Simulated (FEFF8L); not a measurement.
# EXAFS of LaAl₃Au at the La K edge

LaAl₃Au, tetragonal, space group I4mm (No. 107), a = 4.363 Å and c = 10.922 Å. The EXAFS of the La atoms was computed with FEFF from the structure: scattering paths within 6.5 Å, amplitude factor 1. Left: the oscillations, weighted by k². Right: the size of their Fourier transform over k from 3 to 14.5 1/Å. Ticks at the foot mark the neighbours' distances.

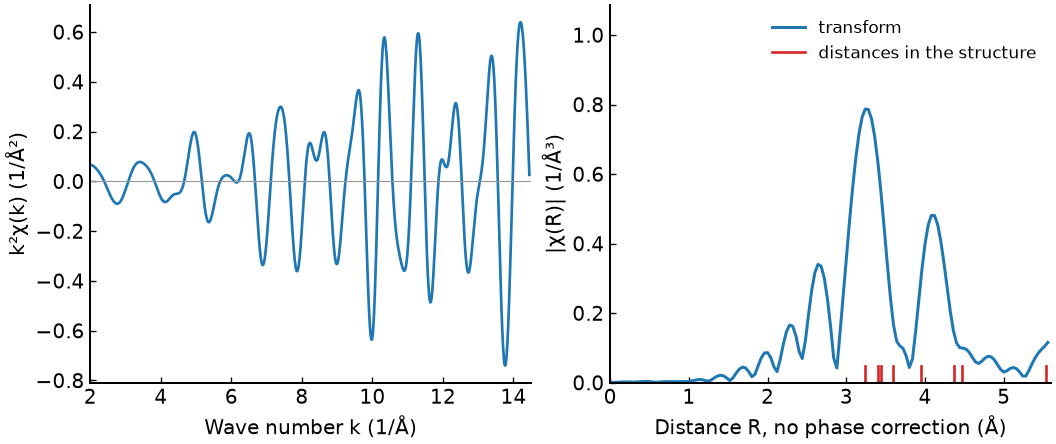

The nearest neighbours are four Al at 3.24 Å, four Al at 3.40 Å, four Au at 3.44 Å and four Al at 3.59 Å. The transform's peaks needn't stand at these distances: no phase correction is made, shells interfere, scattering over several neighbours adds peaks of its own, and a heavy neighbour alone can give two peaks. The highest peak lies at 3.26 Å. The damping is that of 77 K in a Debye model with an assumed Debye temperature of 250 K. One Debye temperature serves for all pairs, so stiff bonds are damped too much and soft ones too little. The cell comes from a calculation, not from diffraction.

Wall times in the study that this comes from, which may hold more runs than are used here (FEFF8L, LaAl3Au, core hole full), all on 1 thread of Arm Neoverse N1, shared host:

| run | wall time |
| --- | --- |
| EXAFS paths | 16 s |
| EXAFS from stored paths | 0.09 s |

Each time is that of one step. Some steps read the files of earlier runs, which need not all be listed here.
